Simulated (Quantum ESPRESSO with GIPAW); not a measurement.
# Chemical-shift anisotropy of ¹⁵N in CH₄N₂S

CH₄N₂S, orthorhombic, space group Pmc2₁ (No. 26). The magnetic shielding tensors come from a GIPAW calculation (PBEsol, Quantum ESPRESSO), after the atoms had been relaxed in the given cell. The plot shows what the N site would give in a powder that doesn't spin, from the shielding tensor alone; couplings to other nuclei are left out, and 4.0 ppm of broadening is added. No reference line is used, so all values count from the isotropic shift.

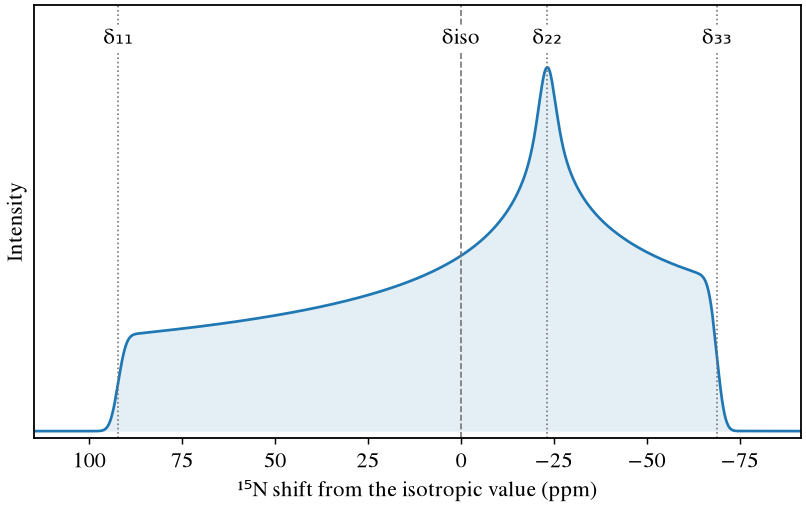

**At which shifts do the tensor's principal values lie?** 92.1, −23.3 and −68.9 ppm: the two ends and the peak between them.

**Where would the line stand under fast magic-angle spinning?** At zero, their mean.

**How large is the span?** 161.0 ppm.

Each N atom has one C and two H at 1.01 to 1.34 Å. The structure is taken as given: this run doesn't tell whether it is the form that the compound takes at room conditions.

Measured cost of this study's runs, whether or not they are used above (PBEsol, H4CSN2, 16 atoms, k-mesh 3×4×3, cutoff 55 Ry), all on 4 MPI ranks of Arm Neoverse V1, shared host:

| program | run | wall time |
| --- | --- | --- |
| Quantum ESPRESSO's pw.x | SCF | 51 s |
| Quantum ESPRESSO's gipaw.x | NMR shieldings | 12 min |

Each time is that of one step. Some steps read the files of earlier runs, which need not all be listed here.

[This study's Quantum ESPRESSO runs used a patched development version (8.0dev).]
